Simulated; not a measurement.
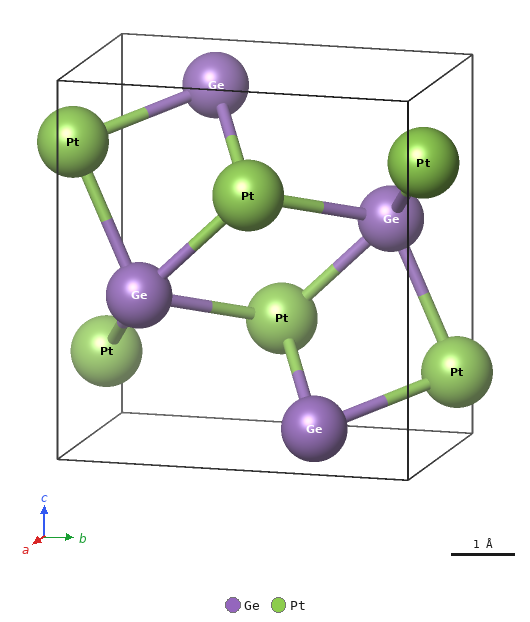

**Figure 1.** The structure as given in the input (ball-and-stick view of the cell of the calculation, seen slightly off an axis). An atom can appear more than once, as a periodic image. Near neighbours in the periodic cell (some may lie outside the picture): Ge has 6 Pt at 2.51 to 2.70 Å; Pt has 6 Ge at 2.51 to 2.70 Å.

## GePt: single-point calculation

GePt (Pnma, 8 atoms in the cell), computed with DFT PBE, spin-orbit coupling, plane waves, PAW.

The structure derives from an entry of the Crystallography Open Database. It belongs to a series of runs on one base structure; here: bulk with spin-orbit coupling.

### Output
```
Engine: dft, aarch64-unknown-linux-gnu
Pseudopotentials: kind: paw_fr
Pseudopotential: Ge, paw_fr, valence charge 14, recommended cutoff 420 eV (normal), Ge.paw#standard-fr
Pseudopotential: Pt, paw_fr, valence charge 18, recommended cutoff 420 eV (normal), Pt.paw#standard-fr
Functional definition: PBE
  parameter kappa = 0.804
  parameter beta = 0.06672455060314922
  exchange = pbe_x(kappa = kappa, mu = beta*pi^2/3)
  correlation = pbe_c(beta = beta)
non-collinear run that drives no moment, with spin-orbit: no starting moment large enough to seed its density (crystal.atoms[].spin), no starting occupations that ask for one, no magnetisation constraint and no magnetic field, so the semilocal B_xc is pinned to zero
Crystal: 8 atoms, lattice volume = 135.077 Å³
Basis set: ecut = 420 eV, 2635 PW (Γ), exchange–correlation on 54×80×90 points (8 copies of the dense FFT grid, shifted against one another)
Bands: 154, of which v1, the nominal top of the filled ones, is band 128 counted from 1 (127 counted from 0)
Symmetry: 8 space group operations + 8 with time reversal
Magnetic group: BNS 62.442 (UNI 540), of the structure as read, at distance tolerance 5.1e-5 Å
k-points: 80 of 324
Projection manifold: j_resolved (fully-relativistic pseudo-atomic orbitals)
Non-local potential: Ge, projectors of the file, l = 0: 2, l = 1: 4, l = 2: 6, l = 3: 2
Non-local potential: Pt, projectors of the file, l = 0: 3, l = 1: 4, l = 2: 4, l = 3: 2
PAW form: soft (Blöchl's): semilocal exchange-correlation on the pseudo side does not see the compensation charge
PAW one-centre angular grid: Ge, 590 points (default); XC on 64 Gauss nodes
PAW one-centre angular grid: Pt, 590 points (default); XC on 64 Gauss nodes
Initial density: superposition of atomic densities (chi_scale 0.1, normalization cell, long waves kept (reshape's long-wave potential 0.00 eV rms))
Initial wavefunctions: pseudopotential atomic-orbital guess
Functional: x = pbe(κ = 0.804, μ = 0.2195149727645171), c = pbe(β = 0.06672455060314922)
SCF iter   1: F=—  HF=-67418.270567 eV  |F-HF|=—  |Δ(HF+E_count)|=         —  Δρ=1.01e-1  dr2=1.86e1  dr2_m=0.00e0 (ungated)  ethr=3.10e-3  |M|=0.00e0 ∫|m|=0.00e0 μB  |m|>n=0.0e0 m-floor=0.0e0 τ_xc=0.0e0  β_m=0.30  ⟨swp⟩=5.1  Hψ=24704  notcnv=0  defer=368
preconditioner: auto → Kerker (q_TF=auto, 2.704 Å⁻¹)  [metal: Δε(μ)=0.012 eV  Ē_g=17.355 eV  σ=0.100 eV  W_gap=0.07  n_scr=42 (ndim 8)  ℏωp=31.3 eV  f_vac=0.000  D(μ)=3.66/eV (n_scr^D=22)]
spin=Noncollinear: Kerker preconditioning applied to the charge; magnetization (m_x, m_y, m_z) channels mix plain (no charge-response kernel on spin).
SCF iter   2: F=—  HF=-67415.405689 eV  |F-HF|=—  |Δ(HF+E_count)|=    2.86e0  Δρ=5.58e-2  dr2=5.21e0  dr2_m=0.00e0 (ungated)  ethr=3.10e-3  |M|=0.00e0 ∫|m|=0.00e0 μB  |m|>n=0.0e0 m-floor=0.0e0 τ_xc=0.0e0  β_m=0.46  ⟨swp⟩=2.0  Hψ=8908  notcnv=0  defer=1450
SCF iter   3: F=—  HF=-67414.343710 eV  |F-HF|=—  |Δ(HF+E_count)|=    1.06e0  Δρ=1.40e-2  dr2=1.22e-1  dr2_m=0.00e0 (ungated)  ethr=3.10e-3  |M|=0.00e0 ∫|m|=0.00e0 μB  |m|>n=0.0e0 m-floor=0.0e0 τ_xc=0.0e0  β_m=0.68  ⟨swp⟩=2.1  Hψ=7722  notcnv=0  defer=1450
SCF iter   4: F=—  HF=-67414.374216 eV  |F-HF|=—  |Δ(HF+E_count)|=   3.05e-2  Δρ=3.20e-3  dr2=1.19e-2  dr2_m=0.00e0 (ungated)  ethr=9.52e-5  |M|=0.00e0 ∫|m|=0.00e0 μB  |m|>n=0.0e0 m-floor=0.0e0 τ_xc=0.0e0  β_m=0.62  ⟨swp⟩=2.9  Hψ=12471  notcnv=0  defer=1444
SCF iter   5: F=—  HF=-67414.368578 eV  |F-HF|=—  |Δ(HF+E_count)|=   5.64e-3  Δρ=1.21e-3  dr2=2.19e-3  dr2_m=0.00e0 (ungated)  ethr=9.28e-6  |M|=0.00e0 ∫|m|=0.00e0 μB  |m|>n=0.0e0 m-floor=0.0e0 τ_xc=0.0e0  β_m=0.81  ⟨swp⟩=2.4  Hψ=10373  notcnv=0  defer=1444
SCF iter   6: F=—  HF=-67414.369056 eV  |F-HF|=—  |Δ(HF+E_count)|=   4.79e-4  Δρ=4.88e-4  dr2=4.08e-4  dr2_m=0.00e0 (ungated)  ethr=1.71e-6  |M|=0.00e0 ∫|m|=0.00e0 μB  |m|>n=0.0e0 m-floor=0.0e0 τ_xc=0.0e0  β_m=0.91  ⟨swp⟩=2.5  Hψ=9508  notcnv=0  defer=1444
SCF iter   7: F=—  HF=-67414.369161 eV  |F-HF|=—  |Δ(HF+E_count)|=   1.04e-4  Δρ=1.36e-4  dr2=3.56e-5  dr2_m=0.00e0 (ungated)  ethr=3.19e-7  |M|=0.00e0 ∫|m|=0.00e0 μB  |m|>n=0.0e0 m-floor=0.0e0 τ_xc=0.0e0  β_m=0.95  ⟨swp⟩=2.1  Hψ=7579  notcnv=0  defer=1444
SCF iter   8: F=—  HF=-67414.368883 eV  |F-HF|=—  |Δ(HF+E_count)|=   2.77e-4  Δρ=3.46e-5  dr2=2.12e-6  dr2_m=0.00e0 (ungated)  ethr=2.78e-8  |M|=0.00e0 ∫|m|=0.00e0 μB  |m|>n=0.0e0 m-floor=0.0e0 τ_xc=0.0e0  β_m=0.98  ⟨swp⟩=2.0  Hψ=7615  notcnv=0  defer=1444
SCF iter   9: F=-67414.368884 eV  HF=-67414.368884 eV  |F-HF|=8.78e-8  |Δ(HF+E_count)|=   6.68e-7  Δρ=7.33e-6  dr2=9.34e-8  dr2_m=0.00e0 (ungated)  ethr=7.81e-11  |M|=0.00e0 ∫|m|=0.00e0 μB  |m|>n=0.0e0 m-floor=0.0e0 τ_xc=0.0e0  ⟨swp⟩=8.2  Hψ=29545  notcnv=0
SCF 1 converged in 9 iterations: F = -67414.368884 eV  dr2 = 9.34e-8
  greatest PAW one-centre occupation: 1.000 electrons in one spin orbital (limit 2), on the Pt atom at site 6 (counted from 0), in its partial waves of l = 0
SCF converged after 9 iterations
Magnetization: |M| = 0.0000 μB,  M = (+0.0000, +0.0000, +0.0000) μB
Absolute magnetization: 0.0000 μB (∫|m|)
  site 0: m = (+0.0000, +0.0000, +0.0000) μB, |m| = 0.0000 μB  (R = 1.04 Å)
  site 1: m = (+0.0000, +0.0000, +0.0000) μB, |m| = 0.0000 μB  (R = 1.04 Å)
  site 2: m = (+0.0000, +0.0000, +0.0000) μB, |m| = 0.0000 μB  (R = 1.04 Å)
  site 3: m = (+0.0000, +0.0000, +0.0000) μB, |m| = 0.0000 μB  (R = 1.04 Å)
  site 4: m = (+0.0000, +0.0000, +0.0000) μB, |m| = 0.0000 μB  (R = 1.04 Å)
  site 5: m = (+0.0000, +0.0000, +0.0000) μB, |m| = 0.0000 μB  (R = 1.04 Å)
  site 6: m = (+0.0000, +0.0000, +0.0000) μB, |m| = 0.0000 μB  (R = 1.04 Å)
  site 7: m = (+0.0000, +0.0000, +0.0000) μB, |m| = 0.0000 μB  (R = 1.04 Å)
Free energy (F): -67414.368884 eV
Harris-Foulkes:  -67414.368884 eV  (|F-HF|=8.78e-8)
Internal energy: -67414.359222 eV  (E = F + TS)
E sigma→0 (E₀):  -67414.364053 eV
Entropy (-TS):   -0.009662 eV (-1.208 meV/atom)
Fermi energy:    16.933057 eV
--- Per-component energies (eV) ---
  E_band       = -1193.764903
  E_kinetic    = 2998.848501
  E_local      = -15371.437032  (includes V_loc(G=0)·N_el)
  E_nonlocal   = 2424.796270
  E_hartree    = 6307.892543
  E_xc         = -1352.233579
  E_vxc        = -1474.008501  (∫ρ·V_xc dr)
  E_paw        = -46003.091933  (= ΣΔE_a)
  E_vpaw       = -2387.742848  (= ΣTr[D̂ρ^β])
  E_aug_tail   = 0.001971  (compensation charges beyond the density's cutoff)
  E_ewald      = -16419.135964
  E_smearing   = -0.009662  (= −TS)
  E_closure    = 0.000000  (closes the sum)
  Σ components = -67414.368884   (vs F -67414.368884, Δ=0.00e0)
--- Forces (eV/Å), atoms counted from 1 ---
  atom   1  Ge     0.00000000    -0.00352120     0.00934262
  atom   2  Ge     0.00000000     0.00352120    -0.00934262
  atom   3  Ge     0.00000000     0.00352120     0.00934262
  atom   4  Ge     0.00000000    -0.00352120    -0.00934262
  atom   5  Pt    -0.00000000     0.01417723    -0.01793527
  atom   6  Pt     0.00000000    -0.01417723     0.01793527
  atom   7  Pt     0.00000000    -0.01417723    -0.01793527
  atom   8  Pt    -0.00000000     0.01417723     0.01793527
  max |Σ_I F_I| component: 6.94e-18 eV/Å
--- Stress (GPa, compression-positive) ---
       -0.055111       0.000000       0.000000
        0.000000      -0.408515      -0.000000
        0.000000      -0.000000      -0.424230
  P = ⅓ Tr σ = -0.2960 GPa (-2.960 kbar)
--- Band table (eV; the first three rows and the last of 80) ---
  k-point 0: bands = ["-81.8670", "-81.8670", "-81.8642", "-81.8642", "-81.8635", "-81.8635", "-81.8607", "-81.8607", "-47.2356", "-47.2356", "-47.2243", "-47.2243", "-47.2222", "-47.2222", "-47.2107", "-47.2107", "-32.3432", "-32.3432", "-32.3220", "-32.3220", "-32.3139", "-32.3139", "-32.2862", "-32.2862", "-32.2578", "-32.2578", "-32.2440", "-32.2440", "-32.2329", "-32.2329", "-32.2179", "-32.2179", "-8.4872", "-8.4872", "-8.4844", "-8.4844", "-8.4771", "-8.4771", "-8.4753", "-8.4753", "-8.4487", "-8.4487", "-8.4482", "-8.4482", "-8.4474", "-8.4474", "-8.4455", "-8.4455", "-7.9151", "-7.9151", "-7.9089", "-7.9089", "-7.9037", "-7.9037", "-7.9013", "-7.9013", "-7.8833", "-7.8833", "-7.8762", "-7.8762", "-7.8761", "-7.8761", "-7.8688", "-7.8688", "-7.8648", "-7.8648", "-7.8637", "-7.8637", "-7.8588", "-7.8588", "-7.8580", "-7.8580", "4.2434", "4.2434", "7.1615", "7.1615", "7.2386", "7.2386", "8.3017", "8.3017", "9.7744", "9.7744", "9.8041", "9.8041", "11.0369", "11.0369", "11.2292", "11.2292", "11.4833", "11.4833", "11.5028", "11.5028", "11.7090", "11.7090", "11.9977", "11.9977", "12.0378", "12.0378", "12.5833", "12.5833", "12.8479", "12.8479", "12.8836", "12.8836", "13.2632", "13.2632", "13.5795", "13.5795", "13.7678", "13.7678", "14.0576", "14.0576", "14.1579", "14.1579", "14.2623", "14.2623", "14.4242", "14.4242", "14.4627", "14.4627", "14.6232", "14.6232", "15.6117", "15.6117", "15.6490", "15.6490", "16.1068", "16.1068", "17.4838", "17.4838", "17.8458", "17.8458", "19.6680", "19.6680", "20.2327", "20.2327", "20.3367", "20.3367", "20.6435", "20.6435", "21.6162", "21.6162", "21.9098", "21.9098", "21.9972", "21.9972", "22.3686", "22.3686", "22.9863", "22.9863", "23.1300", "23.1300", "24.1739", "24.1739"]
  k-point 1: bands = ["-81.8669", "-81.8669", "-81.8647", "-81.8647", "-81.8630", "-81.8630", "-81.8608", "-81.8608", "-47.2352", "-47.2352", "-47.2266", "-47.2266", "-47.2199", "-47.2199", "-47.2111", "-47.2111", "-32.3423", "-32.3423", "-32.3255", "-32.3255", "-32.3100", "-32.3100", "-32.2875", "-32.2875", "-32.2571", "-32.2571", "-32.2455", "-32.2455", "-32.2313", "-32.2313", "-32.2187", "-32.2187", "-8.4869", "-8.4869", "-8.4845", "-8.4845", "-8.4769", "-8.4769", "-8.4754", "-8.4754", "-8.4494", "-8.4494", "-8.4492", "-8.4492", "-8.4462", "-8.4462", "-8.4451", "-8.4451", "-7.9146", "-7.9146", "-7.9092", "-7.9092", "-7.9035", "-7.9035", "-7.9014", "-7.9014", "-7.8830", "-7.8830", "-7.8770", "-7.8770", "-7.8756", "-7.8756", "-7.8694", "-7.8694", "-7.8644", "-7.8644", "-7.8632", "-7.8632", "-7.8593", "-7.8593", "-7.8582", "-7.8582", "4.3587", "4.3587", "6.6365", "6.6365", "7.5426", "7.5426", "8.2539", "8.2539", "9.4637", "9.4637", "10.5109", "10.5109", "11.0122", "11.0122", "11.2785", "11.2785", "11.4881", "11.4881", "11.5508", "11.5508", "11.6856", "11.6856", "11.9542", "11.9542", "12.0900", "12.0900", "12.4770", "12.4770", "12.5785", "12.5785", "12.9265", "12.9265", "13.0860", "13.0860", "13.5232", "13.5232", "13.6742", "13.6742", "14.0042", "14.0042", "14.0736", "14.0736", "14.1820", "14.1820", "14.3907", "14.3907", "14.4774", "14.4774", "15.0141", "15.0141", "15.4269", "15.4269", "16.0865", "16.0865", "16.1759", "16.1759", "17.7137", "17.7137", "17.9744", "17.9744", "19.4251", "19.4251", "19.8080", "19.8080", "20.4816", "20.4816", "20.8321", "20.8321", "20.9128", "20.9128", "21.9176", "21.9176", "22.3142", "22.3142", "22.9031", "22.9031", "23.1972", "23.1972", "23.4077", "23.4077", "23.8592", "23.8592"]
  k-point 2: bands = ["-81.8666", "-81.8666", "-81.8655", "-81.8655", "-81.8622", "-81.8622", "-81.8611", "-81.8611", "-47.2339", "-47.2339", "-47.2294", "-47.2294", "-47.2170", "-47.2170", "-47.2124", "-47.2124", "-32.3397", "-32.3397", "-32.3308", "-32.3308", "-32.3035", "-32.3035", "-32.2913", "-32.2913", "-32.2552", "-32.2552", "-32.2488", "-32.2488", "-32.2278", "-32.2278", "-32.2209", "-32.2209", "-8.4862", "-8.4862", "-8.4848", "-8.4848", "-8.4765", "-8.4765", "-8.4757", "-8.4757", "-8.4505", "-8.4505", "-8.4503", "-8.4503", "-8.4451", "-8.4451", "-8.4446", "-8.4446", "-7.9133", "-7.9133", "-7.9102", "-7.9102", "-7.9030", "-7.9030", "-7.9018", "-7.9018", "-7.8822", "-7.8822", "-7.8787", "-7.8787", "-7.8744", "-7.8744", "-7.8709", "-7.8709", "-7.8633", "-7.8633", "-7.8619", "-7.8619", "-7.8604", "-7.8604", "-7.8589", "-7.8589", "4.6981", "4.6981", "5.9225", "5.9225", "7.7677", "7.7677", "8.1277", "8.1277", "9.6342", "9.6342", "10.7897", "10.7897", "11.1741", "11.1741", "11.3631", "11.3631", "11.5093", "11.5093", "11.5923", "11.5923", "11.6429", "11.6429", "11.6654", "11.6654", "12.1970", "12.1970", "12.3933", "12.3933", "12.4701", "12.4701", "12.8615", "12.8615", "13.0952", "13.0952", "13.4048", "13.4048", "13.5074", "13.5074", "13.8098", "13.8098", "13.9298", "13.9298", "14.2350", "14.2350", "14.2912", "14.2912", "14.7036", "14.7036", "14.9423", "14.9423", "15.3638", "15.3638", "16.3446", "16.3446", "17.0465", "17.0465", "17.7095", "17.7095", "18.2696", "18.2696", "18.9354", "18.9354", "19.1393", "19.1393", "20.4085", "20.4085", "20.9185", "20.9185", "21.4532", "21.4532", "22.3761", "22.3761", "22.5881", "22.5881", "22.6545", "22.6545", "23.5297", "23.5297", "23.7390", "23.7390", "24.0427", "24.0427"]
  k-point 79: bands = ["-81.8640", "-81.8640", "-81.8640", "-81.8640", "-81.8635", "-81.8635", "-81.8635", "-81.8635", "-47.2247", "-47.2247", "-47.2247", "-47.2247", "-47.2228", "-47.2228", "-47.2228", "-47.2228", "-32.3154", "-32.3154", "-32.3154", "-32.3154", "-32.3002", "-32.3002", "-32.3002", "-32.3002", "-32.2594", "-32.2594", "-32.2594", "-32.2594", "-32.2449", "-32.2449", "-32.2449", "-32.2449", "-8.4812", "-8.4812", "-8.4812", "-8.4812", "-8.4783", "-8.4783", "-8.4783", "-8.4783", "-8.4472", "-8.4472", "-8.4472", "-8.4472", "-8.4446", "-8.4446", "-8.4446", "-8.4446", "-7.9065", "-7.9065", "-7.9065", "-7.9065", "-7.9042", "-7.9042", "-7.9042", "-7.9042", "-7.8784", "-7.8784", "-7.8784", "-7.8784", "-7.8761", "-7.8761", "-7.8761", "-7.8761", "-7.8583", "-7.8583", "-7.8583", "-7.8583", "-7.8565", "-7.8565", "-7.8565", "-7.8565", "7.1047", "7.1047", "7.1047", "7.1047", "7.3843", "7.3843", "7.3843", "7.3843", "10.1486", "10.1486", "10.1486", "10.1486", "10.4323", "10.4323", "10.4323", "10.4323", "11.6971", "11.6971", "11.6971", "11.6971", "11.9071", "11.9071", "11.9071", "11.9071", "12.4716", "12.4716", "12.4716", "12.4716", "12.6891", "12.6891", "12.6891", "12.6891", "13.2488", "13.2488", "13.2488", "13.2488", "13.5955", "13.5955", "13.5955", "13.5955", "14.1053", "14.1053", "14.1053", "14.1053", "14.2891", "14.2891", "14.2891", "14.2891", "14.7560", "14.7560", "14.7560", "14.7560", "14.9322", "14.9322", "14.9322", "14.9322", "18.8302", "18.8302", "18.8302", "18.8302", "19.4728", "19.4728", "19.4728", "19.4728", "19.9623", "19.9623", "19.9623", "19.9623", "20.1304", "20.1304", "20.1304", "20.1304", "21.3837", "21.3837", "21.3837", "21.3837", "21.8850", "21.8850", "21.8850", "21.8850", "24.2375", "24.2375"]
```

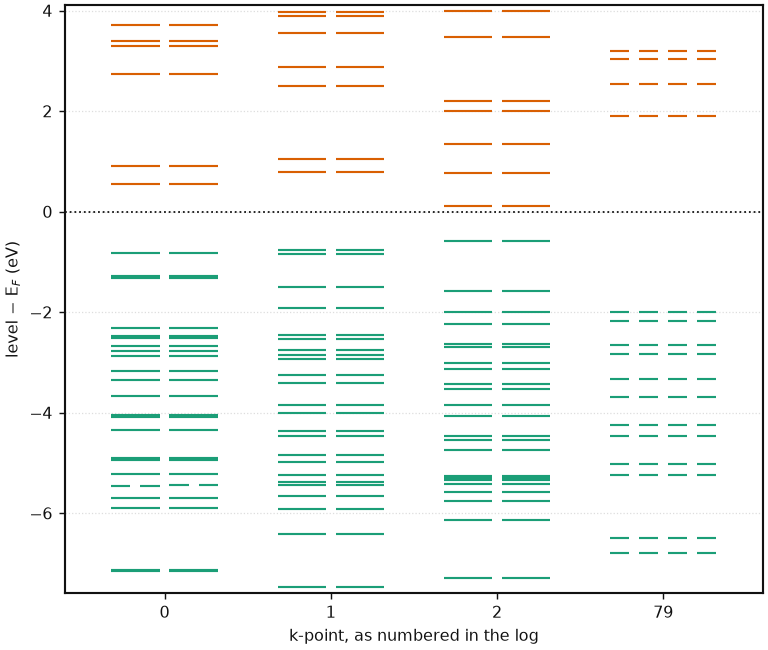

**Figure 2.** Kohn–Sham levels near the Fermi level (dotted) at the few k-points that the log prints; levels within 0.02 eV of each other stand side by side. The system is metallic on the full mesh.

The run was set up as follows.

### Input file
```yaml
crystal:
  lattice:
    - [3.7445201704, 0.0, 0.0]
    - [0.0, 5.8271323179, 0.0]
    - [0.0, 0.0, 6.1905464465]
  atoms:
    - { symbol: Ge, position: [0.25, 0.813230229, 0.5874912392] }
    - { symbol: Ge, position: [0.75, 0.186769771, 0.4125087608] }
    - { symbol: Ge, position: [0.75, 0.686769771, 0.0874912392] }
    - { symbol: Ge, position: [0.25, 0.313230229, 0.9125087608] }
    - { symbol: Pt, position: [0.25, 1.0017840779, 0.1930138988] }
    - { symbol: Pt, position: [0.75, -0.0017840779, 0.8069861012] }
    - { symbol: Pt, position: [0.75, 0.4982159221, 0.6930138988] }
    - { symbol: Pt, position: [0.25, 0.5017840779, 0.3069861012] }
basis:
  ecutwfc: 420
kpoints:
  mp_grid: { grid: [9, 6, 6] }
hamiltonian:
  xc: pbe
scf:
  occupations: { method: gaussian, width: 0.1 }
output:
  forces: true
  stress: true
  eigenvalues: true
magnetization:
  noncollinear: true
  spin_orbit: true
```

Launch command:
```bash
dft run input.yaml --threads 8 --pin off --max-ram 15360MiB --backend cpu --events-out ev --progress --plain --runs-dir out
```

### Results in brief

- outcome: converged
- space group (tolerance 0.01 Å): Pnma (62)
- electrons treated: 128
- free energy: −67414.3689 eV
- Fermi energy: 16.933 eV
- gap on the k-point mesh: none (metallic)
- net moment of the cell: 0.00 μB
- integrated absolute moment: 0.00 μB
- pressure: −0.30 GPa
- largest force (length of the vector): 0.023 eV/Å
- hardware: 8 threads of Arm Neoverse V2, 24 GiB of memory available, shared host
- wall time: 54 s (CPU time 7.1 min)
- peak memory: 3.7 GiB
